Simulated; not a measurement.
# BAsO₄: the ⁷⁵As central transition at 9.4 and 18.8 T

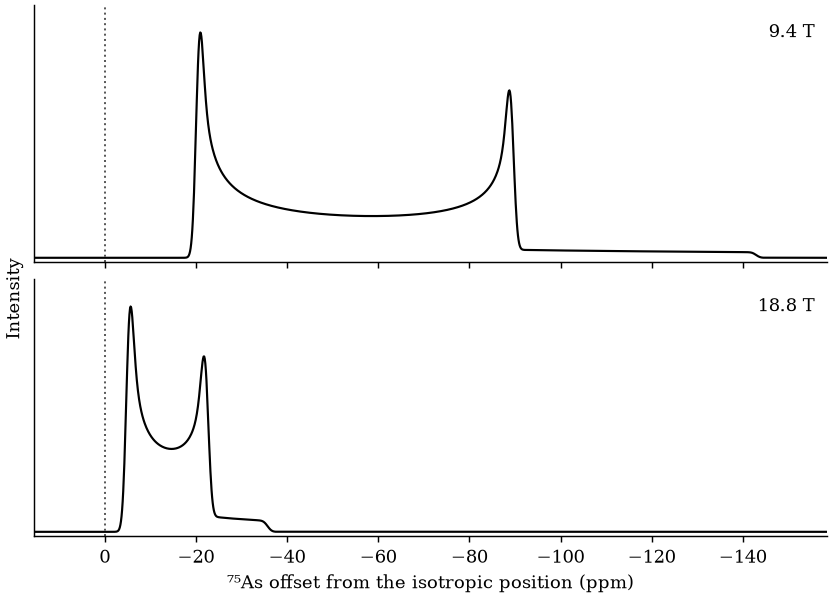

BAsO₄ (space group I4̄, No. 82). The field gradients at the nuclei come from a PBEsol calculation by the program. ⁷⁵As has spin 3/2. Drawn is its central transition under fast spinning, to second order in the quadrupolar coupling, with 1.7 ppm of broadening; dotted lines mark the isotropic shift.

| site | neighbours | atoms in the computed cell | C_Q (MHz) | η |
| --- | --- | --- | --- | --- |
| As | four O at 1.70 Å | 1 | 3.29 | 0.00 |

One site gives one such line: its steps and horns come from crystallites in all orientations, not from several sites. The second-order effect pulls the line to the right of its isotropic position, the centre of gravity of As by 57.2 ppm at 9.4 T and by 14.3 ppm at 18.8 T. In ppm it falls with the square of the field, so the line also narrows by the same factor, 4.0.

Run time: 1.3 s on 4 threads of Intel Xeon Platinum 8488C (Sapphire Rapids), shared host (SCF and fields at the nuclei, PBEsol, BAsO4, 6 atoms, k-mesh 6×6×6, cutoff 420 eV).
